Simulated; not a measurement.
# Heat capacity of CaS from its phonons

Oldhamite (CaS) in the cubic space group Fm3̄m, with a = 5.562 Å. The phonons behind the curve were computed with LDA from force constants that density-functional perturbation theory gave on 4 × 4 × 4 wavevectors (a plane-wave cutoff of 980 eV and 8 × 8 × 8 k-points).

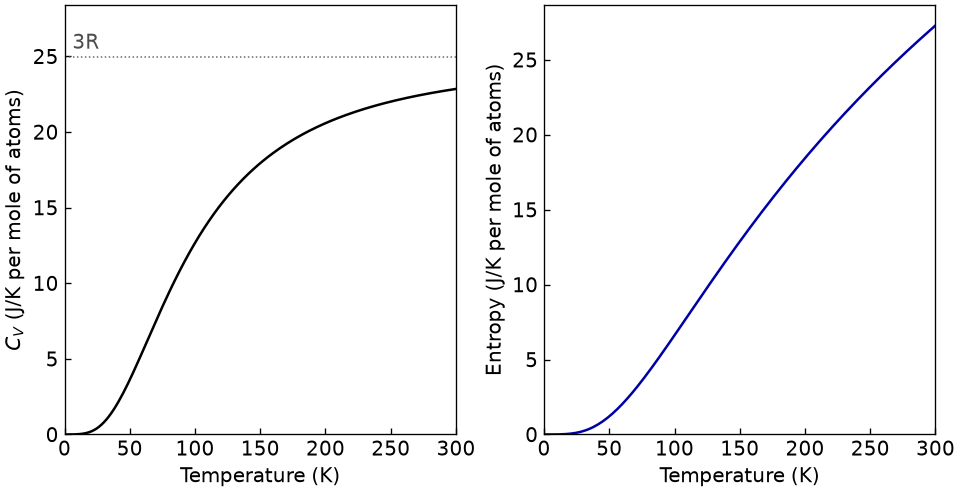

At 300 K the heat capacity is 22.9 J/K per mole of atoms, 92 % of the classical 3R = 24.9. Half of 3R is reached at 99 K and 90 % at 273 K. The highest phonon frequency is 353 cm⁻¹, which corresponds to 508 K: far below that temperature the stiffest modes are hardly excited. The vibrational entropy at 300 K is 27.3 J/K per mole of atoms. All of this is harmonic, at constant volume.

Cost of the run (DFPT phonons, LDA, CaS, 2 atoms, k-mesh 8×8×8, cutoff 979.6 eV, q-mesh 4×4×4): 6.3 min of wall time on 4 threads of Arm Neoverse N1, shared host.
